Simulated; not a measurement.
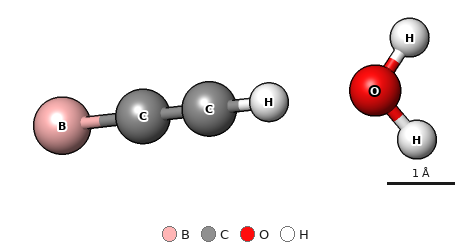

*The starting structure (ball-and-stick view, seen at a tilt).*

Bond lengths as drawn: B–C 1.53 Å, C–C 1.24 Å, C–H 1.10 Å and H–O 0.98 Å.

# Run report: C2H3BO, geometry relaxation

C2H3BO, computed with RKS PBE0-D4/def2-TZVP.

Figures and captions count atoms from 1; the log counts them from 0 in places.

The input
```yaml
crystal:
  periodic: [false, false, false]
  atoms:
    - {symbol: B, position_ang: [-2.002216, -1.787575, 2.355607]}
    - {symbol: C, position_ang: [-1.247349, -0.946618, 1.326479]}
    - {symbol: C, position_ang: [-0.641154, -0.278997, 0.477538]}
    - {symbol: O, position_ang: [0.802506, 1.258314, -1.673255]}
    - {symbol: H, position_ang: [0.207406, 1.471639, -2.416431]}
    - {symbol: H, position_ang: [-0.105339, 0.303296, -0.291629]}
    - {symbol: H, position_ang: [1.499217, 0.718085, -2.091077]}
basis:
  gaussian: {orbitals: def2-TZVP}
hamiltonian: {xc: pbe0, dispersion: d4}
relax: {f_tol: 0.005, max_steps: 200}
```

Hardware: 2 threads of Arm Neoverse V1, 95 GiB of memory available, shared host.

Launched with:
```bash
dft run in.yaml --threads 2 --pin off --events-out ev --progress --plain --max-ram 4352MiB
```

Output
```
Functional definition: PBE0
  name "PBE0"
  cite "Adamo & Barone, J. Chem. Phys. 110, 6158 (1999) doi:10.1063/1.478522"
  cite "Perdew, Burke & Ernzerhof, Phys. Rev. Lett. 77, 3865 (1996) doi:10.1103/PhysRevLett.77.3865"
  parent pbe
  parameter a = 0.25
  parameter kappa = 0.804
  parameter beta = 0.06672455060314922
  exchange = (1 - a)*pbe_x(kappa = kappa, mu = beta*pi^2/3) + a*exact_x
  correlation = pbe_c(beta = beta)
812 factors; their error is unknown
mean field evaluation 1: about -4829.6290 eV, gradient 6.1e1 eV
mean field evaluation 2: about -4824.0294 eV, gradient 8.0e1 eV
mean field evaluation 4: about -4836.5240 eV, gradient 7.9e0 eV
mean field evaluation 8: about -4836.6864 eV, gradient 4.4e-1 eV
mean field evaluation 16: about -4836.6866 eV, gradient 2.4e-5 eV
mean field -4836.68662216 eV, -177.7449549403 hartree, gradient 2.4e-5 eV, S^2 0.000000; 0 other end points of the search recorded, 0 dependent functions left out
the calculation of the forces begins
reference -4836.68665120 eV, -177.7449560077 hartree; 14, 14 occupied and 128, 128 virtual orbitals, 812 factors
relax step   1: F+E_penalty+E_count = -4836.75591287 eV  Δ(F+E_penalty+E_count) = +0.000e0 eV  max|allowed force component| = 1.370e0 eV/Å  Δτ_max = 0.0000 Å  (28 SCF iters, accepted)
these checks for a lower state are left out or cut short: starts, cluster_reference, orbital_swaps, neighbouring_geometries, increment
812 factors; their error is unknown
mean field -4836.71876705 eV, -177.7461362435 hartree, gradient 1.3e-5 eV, S^2 0.000000; 0 other end points of the search recorded, 0 dependent functions left out
the calculation of the forces begins
reference -4836.71879620 eV, -177.7461373146 hartree; 14, 14 occupied and 128, 128 virtual orbitals, 812 factors
relax step   2: F+E_penalty+E_count = -4836.78744913 eV  Δ(F+E_penalty+E_count) = -3.154e-2 eV  max|allowed force component| = 1.679e0 eV/Å  Δτ_max = 0.1279 Å  (33 SCF iters, accepted)
these checks for a lower state are left out or cut short: starts, cluster_reference, orbital_swaps, neighbouring_geometries, increment
812 factors; their error is unknown
mean field -4836.73907029 eV, -177.7468823738 hartree, gradient 2.3e-5 eV, S^2 0.000000; 0 other end points of the search recorded, 0 dependent functions left out
the calculation of the forces begins
reference -4836.73909926 eV, -177.7468834382 hartree; 14, 14 occupied and 128, 128 virtual orbitals, 812 factors
relax step   3: F+E_penalty+E_count = -4836.80767083 eV  Δ(F+E_penalty+E_count) = -2.022e-2 eV  max|allowed force component| = 1.178e0 eV/Å  Δτ_max = 0.0484 Å  (31 SCF iters, accepted)
these checks for a lower state are left out or cut short: starts, cluster_reference, orbital_swaps, neighbouring_geometries, increment
812 factors; their error is unknown
mean field evaluation 32: about -4836.7421 eV, gradient 8.2e-3 eV
mean field -4836.74895407 eV, -177.7472455959 hartree, gradient 1.6e-5 eV, S^2 0.000000; 0 other end points of the search recorded, 0 dependent functions left out
the calculation of the forces begins
reference -4836.74898308 eV, -177.7472466619 hartree; 14, 14 occupied and 128, 128 virtual orbitals, 812 factors
relax step   4: F+E_penalty+E_count = -4836.81697516 eV  Δ(F+E_penalty+E_count) = -9.304e-3 eV  max|allowed force component| = 7.245e-1 eV/Å  Δτ_max = 0.0402 Å  (34 SCF iters, accepted)
these checks for a lower state are left out or cut short: starts, cluster_reference, orbital_swaps, neighbouring_geometries, increment
812 factors; their error is unknown
mean field -4836.75601721 eV, -177.7475051614 hartree, gradient 1.6e-5 eV, S^2 0.000000; 0 other end points of the search recorded, 0 dependent functions left out
the calculation of the forces begins
reference -4836.75604602 eV, -177.7475062201 hartree; 14, 14 occupied and 128, 128 virtual orbitals, 812 factors
relax step   5: F+E_penalty+E_count = -4836.82414653 eV  Δ(F+E_penalty+E_count) = -7.171e-3 eV  max|allowed force component| = 2.420e-1 eV/Å  Δτ_max = 0.0283 Å  (33 SCF iters, accepted)
these checks for a lower state are left out or cut short: starts, cluster_reference, orbital_swaps, neighbouring_geometries, increment
812 factors; their error is unknown
mean field -4836.75794502 eV, -177.7475760072 hartree, gradient 1.6e-5 eV, S^2 0.000000; 0 other end points of the search recorded, 0 dependent functions left out
the calculation of the forces begins
reference -4836.75797368 eV, -177.7475770606 hartree; 14, 14 occupied and 128, 128 virtual orbitals, 812 factors
relax step   6: F+E_penalty+E_count = -4836.82614113 eV  Δ(F+E_penalty+E_count) = -1.995e-3 eV  max|allowed force component| = 4.617e-2 eV/Å  Δτ_max = 0.0269 Å  (33 SCF iters, accepted)
these checks for a lower state are left out or cut short: starts, cluster_reference, orbital_swaps, neighbouring_geometries, increment
812 factors; their error is unknown
mean field -4836.75807701 eV, -177.7475808576 hartree, gradient 1.5e-5 eV, S^2 0.000000; 0 other end points of the search recorded, 0 dependent functions left out
the calculation of the forces begins
reference -4836.75810565 eV, -177.7475819101 hartree; 14, 14 occupied and 128, 128 virtual orbitals, 812 factors
relax step   7: F+E_penalty+E_count = -4836.82630298 eV  Δ(F+E_penalty+E_count) = -1.618e-4 eV  max|allowed force component| = 1.178e-3 eV/Å  Δτ_max = 0.0099 Å  (34 SCF iters, accepted)
these checks for a lower state are left out or cut short: starts, cluster_reference, orbital_swaps, neighbouring_geometries, increment
812 factors; their error is unknown
mean field evaluation 64: about -4836.7581 eV, gradient 1.5e-5 eV
mean field -4836.75809027 eV, -177.7475813449 hartree, gradient 1.5e-5 eV, S^2 0.000000; 0 other end points of the search recorded, 0 dependent functions left out
the calculation of the forces begins
reference -4836.75811887 eV, -177.7475823962 hartree; 14, 14 occupied and 128, 128 virtual orbitals, 812 factors
relax step   8: F+E_penalty+E_count = -4836.82632062 eV  Δ(F+E_penalty+E_count) = -1.764e-5 eV  max|allowed force component| = 1.613e-2 eV/Å  Δτ_max = 0.0102 Å  (33 SCF iters, accepted)
these checks for a lower state are left out or cut short: starts, cluster_reference, orbital_swaps, neighbouring_geometries, increment
812 factors; their error is unknown
mean field -4836.75813989 eV, -177.7475831686 hartree, gradient 1.5e-5 eV, S^2 0.000000; 0 other end points of the search recorded, 0 dependent functions left out
the calculation of the forces begins
reference -4836.75816850 eV, -177.7475842199 hartree; 14, 14 occupied and 128, 128 virtual orbitals, 812 factors
relax step   9: F+E_penalty+E_count = -4836.82634265 eV  Δ(F+E_penalty+E_count) = -2.203e-5 eV  max|allowed force component| = 1.263e-2 eV/Å  Δτ_max = 0.0066 Å  (34 SCF iters, accepted)
these checks for a lower state are left out or cut short: starts, cluster_reference, orbital_swaps, neighbouring_geometries, increment
812 factors; their error is unknown
mean field -4836.75814502 eV, -177.7475833570 hartree, gradient 1.5e-5 eV, S^2 0.000000; 0 other end points of the search recorded, 0 dependent functions left out
the calculation of the forces begins
reference -4836.75817362 eV, -177.7475844081 hartree; 14, 14 occupied and 128, 128 virtual orbitals, 812 factors
relax step  10: F+E_penalty+E_count = -4836.82635348 eV  Δ(F+E_penalty+E_count) = -1.082e-5 eV  max|allowed force component| = 7.839e-3 eV/Å  Δτ_max = 0.0041 Å  (34 SCF iters, accepted)
these checks for a lower state are left out or cut short: starts, cluster_reference, orbital_swaps, neighbouring_geometries, increment
812 factors; their error is unknown
mean field -4836.75815170 eV, -177.7475836025 hartree, gradient 1.5e-5 eV, S^2 0.000000; 0 other end points of the search recorded, 0 dependent functions left out
the calculation of the forces begins
reference -4836.75818030 eV, -177.7475846535 hartree; 14, 14 occupied and 128, 128 virtual orbitals, 812 factors
relax step  11: F+E_penalty+E_count = -4836.82635582 eV  Δ(F+E_penalty+E_count) = -2.342e-6 eV  max|allowed force component| = 4.809e-3 eV/Å  Δτ_max = 0.0030 Å  (33 SCF iters, accepted)
812 factors; their error is unknown
mean field evaluation 96: about -4836.4881 eV, gradient 9.9e0 eV
```

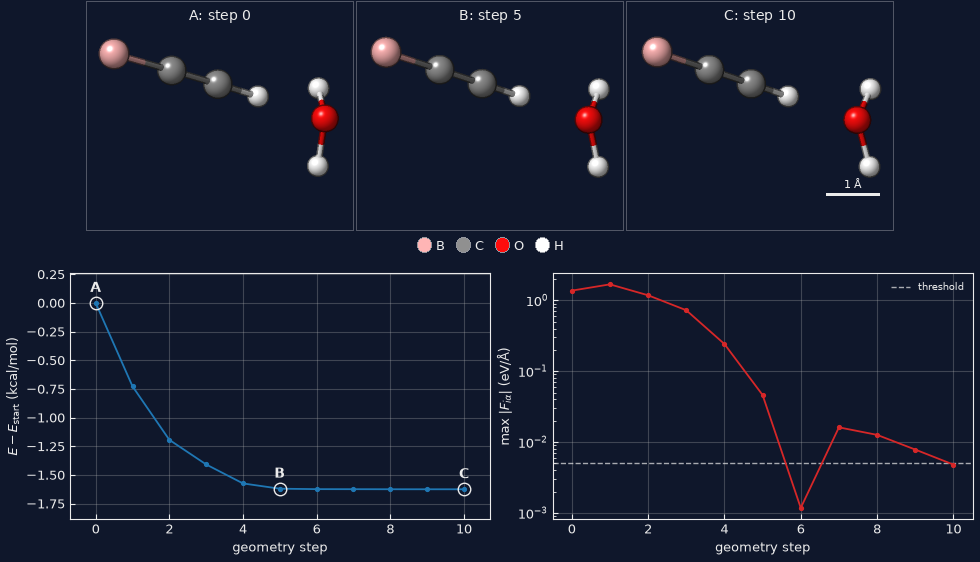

*Frames of the relaxation (ball-and-stick view, seen at a tilt) above the curves, on which the letters mark them (the first geometry is step 0 here and step 1 in the log).*

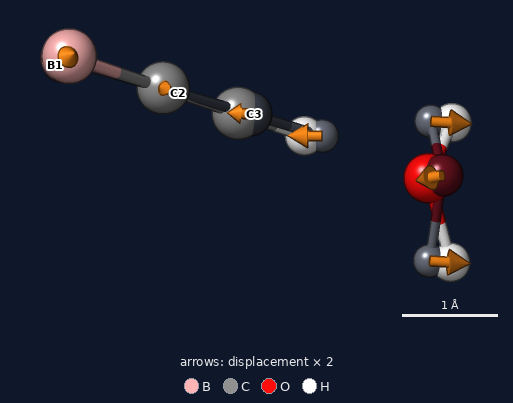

*Start (faint) and end (solid) with the displacements as orange arrows, magnified 2 times (ball-and-stick view, seen at a tilt). The two geometries are laid on each other by the best rigid fit.*

Over 10 geometry steps the energy falls by 1.62 kcal/mol. The largest force component goes from 1.4 to 0.0048 eV/Å. The largest moves after the best rigid fit, 0.23 Å, are those of H5 and H7. By element the largest moves are H 0.23 Å, O 0.18 Å, B 0.15 Å, C 0.12 Å. Among the contacts that change: C3–H6 1.104 → 1.078 Å, C2–C3 1.239 → 1.213 Å, O4–H5 0.976 → 0.960 Å, B1–C2 1.528 → 1.517 Å. Among the angles that change: H5–O4–H7 103.3° → 105.8°. (Atoms are counted from 1 in the order of the input.)

```
mean field -4836.75815170 eV, -177.7475836025 hartree, gradient 1.5e-5 eV, S^2 0.000000; 1 other end points of the search recorded, 0 dependent functions left out
the calculation of the forces begins
reference -4836.75818030 eV, -177.7475846535 hartree; 14, 14 occupied and 128, 128 virtual orbitals, 812 factors
Total energy: -4836.82638442 eV, -177.7500911087 hartree
Atom 0 at    -1.996500    -1.722708     2.489951 Å, force    -0.000669    -0.000690     0.000899 eV/Å
Atom 1 at    -1.279928    -0.978619     1.379266 Å, force     0.000182     0.000419     0.000652 eV/Å
Atom 2 at    -0.706698    -0.383628     0.490856 Å, force     0.001149     0.000726    -0.003240 eV/Å
Atom 3 at     0.750599     1.122319    -1.783066 Å, force     0.002040     0.001487    -0.004809 eV/Å
Atom 4 at     0.326318     1.657332    -2.457689 Å, force     0.001477    -0.002140     0.002981 eV/Å
Atom 5 at    -0.198627     0.141506    -0.301776 Å, force    -0.000714    -0.000538     0.001781 eV/Å
Atom 6 at     1.617907     0.901942    -2.130311 Å, force    -0.003465     0.000736     0.001737 eV/Å
Dipole moment:     0.659847     0.630635    -1.148252 e Å
```

Trajectory as extended XYZ (Å, eV, eV/Å), 11 frames, from step=1 to step=11
```
7
Properties=species:S:1:pos:R:3:forces:R:3 step=1 energy=-4836.75591
B    -2.0022   -1.7876    2.3556    0.1511   0.1696  -0.2020
C    -1.2473   -0.9466    1.3265    0.9688   1.0622  -1.3696
C    -0.6412   -0.2790    0.4775   -0.8087  -0.8931   1.1253
O     0.8025    1.2583   -1.6733    0.0779  -0.3164  -1.0553
H     0.2074    1.4716   -2.4164    0.3688  -0.0501   0.5783
H    -0.1053    0.3033   -0.2916   -0.3541  -0.3719   0.5410
H     1.4992    0.7181   -2.0911   -0.4037   0.3996   0.3823
7
Properties=species:S:1:pos:R:3:forces:R:3 step=2 energy=-4836.78745
B    -2.0124   -1.7868    2.3984    0.0632   0.0716  -0.0826
C    -1.2648   -0.9612    1.3619   -0.0187  -0.0207   0.0242
C    -0.6735   -0.3160    0.5200    0.1111   0.1170  -0.1679
O     0.7704    1.1871   -1.7125    0.4209   0.0116  -1.6792
H     0.2780    1.5580   -2.4790    0.3357  -0.3055   0.9625
H    -0.1477    0.2498   -0.2477   -0.1791  -0.1940   0.2584
H     1.5629    0.8073   -2.1539   -0.7331   0.3200   0.6845
7
Properties=species:S:1:pos:R:3:forces:R:3 step=3 energy=-4836.80767
B    -2.0075   -1.7663    2.4272    0.0316   0.0363  -0.0397
C    -1.2684   -0.9636    1.3704   -0.0062  -0.0049   0.0118
C    -0.6834   -0.3362    0.5115   -0.0130  -0.0220   0.0000
O     0.7562    1.1526   -1.7355    0.3876   0.1617  -1.1779
H     0.2969    1.5980   -2.4738    0.2367  -0.3151   0.6826
H    -0.1674    0.2092   -0.2651   -0.0331  -0.0327   0.0561
H     1.5866    0.8446   -2.1475   -0.6035   0.1767   0.4670
7
Properties=species:S:1:pos:R:3:forces:R:3 step=4 energy=-4836.81697
B    -2.0164   -1.7692    2.4572    0.1209   0.1314  -0.1721
C    -1.2781   -0.9749    1.3824    0.0359   0.0373  -0.0573
C    -0.6942   -0.3526    0.5155   -0.1846  -0.2008   0.2648
O     0.7774    1.1794   -1.7567    0.2139   0.0591  -0.7245
H     0.3075    1.6102   -2.4888    0.1689  -0.1959   0.4384
H    -0.1808    0.1891   -0.2600    0.0337   0.0383  -0.0442
H     1.5978    0.8562   -2.1623   -0.3887   0.1306   0.2948
7
Properties=species:S:1:pos:R:3:forces:R:3 step=5 energy=-4836.82415
B    -2.0061   -1.7495    2.4630    0.0171   0.0196  -0.0216
C    -1.2768   -0.9734    1.3806    0.0216   0.0234  -0.0326
C    -0.6980   -0.3630    0.5054   -0.1682  -0.1827   0.2420
O     0.7726    1.1682   -1.7641    0.0594   0.0107  -0.1916
H     0.3086    1.6229   -2.4754    0.0877  -0.0790   0.1280
H    -0.1905    0.1667   -0.2744    0.1357   0.1475  -0.1943
H     1.6032    0.8664   -2.1479   -0.1533   0.0607   0.0702
7
Properties=species:S:1:pos:R:3:forces:R:3 step=6 energy=-4836.82614
B    -2.0034   -1.7429    2.4683    0.0032   0.0043  -0.0021
C    -1.2774   -0.9745    1.3800   -0.0016  -0.0026  -0.0007
C    -0.7001   -0.3680    0.5021   -0.0028  -0.0035   0.0037
O     0.7609    1.1450   -1.7713   -0.0088  -0.0067   0.0168
H     0.3170    1.6330   -2.4676   -0.0386   0.0276  -0.0179
H    -0.1890    0.1655   -0.2829    0.0025   0.0029  -0.0031
H     1.6051    0.8800   -2.1415    0.0462  -0.0219   0.0033
7
Properties=species:S:1:pos:R:3:forces:R:3 step=7 energy=-4836.82630
B    -2.0006   -1.7358    2.4745    0.0007   0.0011   0.0000
C    -1.2781   -0.9763    1.3780   -0.0003  -0.0005   0.0000
C    -0.7016   -0.3722    0.4979    0.0000  -0.0002  -0.0003
O     0.7568    1.1366   -1.7745   -0.0006  -0.0012  -0.0003
H     0.3181    1.6405   -2.4636    0.0002   0.0010   0.0002
H    -0.1909    0.1598   -0.2886   -0.0007  -0.0010   0.0001
H     1.6095    0.8855   -2.1365    0.0007   0.0007   0.0003
7
Properties=species:S:1:pos:R:3:forces:R:3 step=8 energy=-4836.82632
B    -1.9982   -1.7290    2.4815   -0.0031  -0.0031   0.0046
C    -1.2790   -0.9777    1.3776   -0.0010  -0.0008   0.0024
C    -0.7038   -0.3773    0.4942    0.0099   0.0104  -0.0152
O     0.7531    1.1283   -1.7791   -0.0066  -0.0046   0.0161
H     0.3210    1.6488   -2.4599    0.0098  -0.0008  -0.0068
H    -0.1939    0.1523   -0.2948   -0.0066  -0.0074   0.0086
H     1.6138    0.8929   -2.1323   -0.0025   0.0063  -0.0098
7
Properties=species:S:1:pos:R:3:forces:R:3 step=9 energy=-4836.82634
B    -1.9979   -1.7264    2.4865    0.0040   0.0042  -0.0064
C    -1.2798   -0.9786    1.3788    0.0019   0.0025  -0.0013
C    -0.7054   -0.3805    0.4930   -0.0031  -0.0039   0.0029
O     0.7516    1.1244   -1.7822    0.0021   0.0015  -0.0048
H     0.3242    1.6540   -2.4594    0.0106  -0.0074   0.0056
H    -0.1964    0.1469   -0.2977   -0.0029  -0.0031   0.0043
H     1.6166    0.8982   -2.1318   -0.0126   0.0062  -0.0004
7
Properties=species:S:1:pos:R:3:forces:R:3 step=10 energy=-4836.82635
B    -1.9970   -1.7242    2.4882    0.0004   0.0005  -0.0008
C    -1.2798   -0.9785    1.3789    0.0004   0.0008   0.0008
C    -0.7060   -0.3822    0.4917   -0.0003  -0.0011  -0.0016
O     0.7511    1.1236   -1.7822    0.0034   0.0024  -0.0078
H     0.3253    1.6556   -2.4584    0.0044  -0.0046   0.0053
H    -0.1976    0.1438   -0.3002   -0.0007  -0.0005   0.0018
H     1.6171    0.9001   -2.1309   -0.0075   0.0024   0.0023
7
Properties=species:S:1:pos:R:3:forces:R:3 step=11 energy=-4836.82636
B    -1.9965   -1.7227    2.4900   -0.0007  -0.0007   0.0009
C    -1.2799   -0.9786    1.3793    0.0002   0.0004   0.0007
C    -0.7067   -0.3836    0.4909    0.0011   0.0007  -0.0032
O     0.7506    1.1223   -1.7831    0.0020   0.0015  -0.0048
H     0.3263    1.6573   -2.4577    0.0015  -0.0021   0.0030
H    -0.1986    0.1415   -0.3018   -0.0007  -0.0005   0.0018
H     1.6179    0.9019   -2.1303   -0.0035   0.0007   0.0017
```

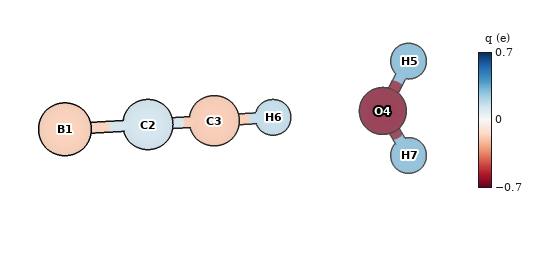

*Mulliken charges, as the colour of each atom (ball-and-stick view, seen at an oblique angle; atoms are numbered from 1 in the order of the input).*

By element: B −0.16, C −0.18 to +0.13, O −0.66 and H +0.19 to +0.34 e.

Results in brief

- outcome: converged
- total energy: −4836.8264 eV
- mean-field energy: −4836.7582 eV
- dispersion energy: −0.0682 eV
- SCF solution under orbital rotations: stable
- largest force (length of the vector) at the end: 0.005 eV/Å
- dipole moment: 7.05 D
- wall time: 25 s (CPU time 46 s)
- peak memory: 0.34 GiB
